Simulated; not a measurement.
# Reflection and absorption of MgIn₂O₄

MgIn₂O₄ (space group Fd3̄m, No. 227), with a = 9.060 Å. The run used LDA, for independent particles, on a mesh of 4 × 4 × 4 k-points, with Gaussian lines of 0.17 eV full width. The curves follow from the dielectric function.

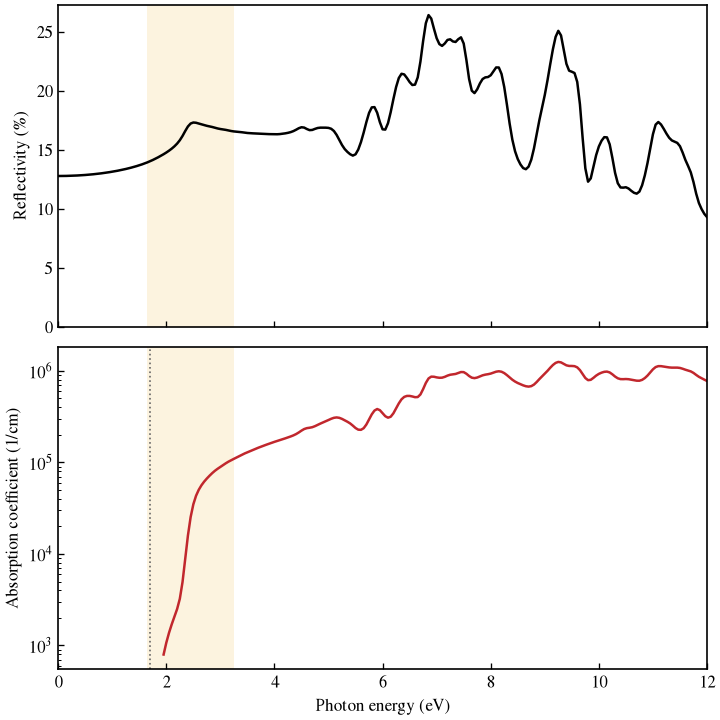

At normal incidence a surface in air reflects 13.1 % of light of 1.0 eV. The dotted line marks the smallest vertical gap on the mesh, 1.69 eV. The absorption curve is drawn from 1.9 eV on, since nearer the gap the width of the lines shapes it. At 3.0 eV the coefficient is 89000 per cm, so the intensity falls to 1/e within 112 nm. Visible light is shaded.

Weak waves in the curves can still stem from the k-mesh. The attraction between electron and hole is left out; it would move strength to lower energies. Local fields are left out too. Since LDA tends to underestimate gaps, a measured spectrum probably starts at higher energy, and what the run absorbs below the true gap is an error of the functional. Spin–orbit coupling, sizeable for In, isn't included.

Values given without a source come from calculations.

The run (SCF and optical response, LDA, MgIn2O4, 14 atoms, k-mesh 4×4×4, cutoff 420 eV, dense mesh 4×4×4) took 16 s on 8 threads of Intel Xeon 6975P-C (Granite Rapids), shared host.
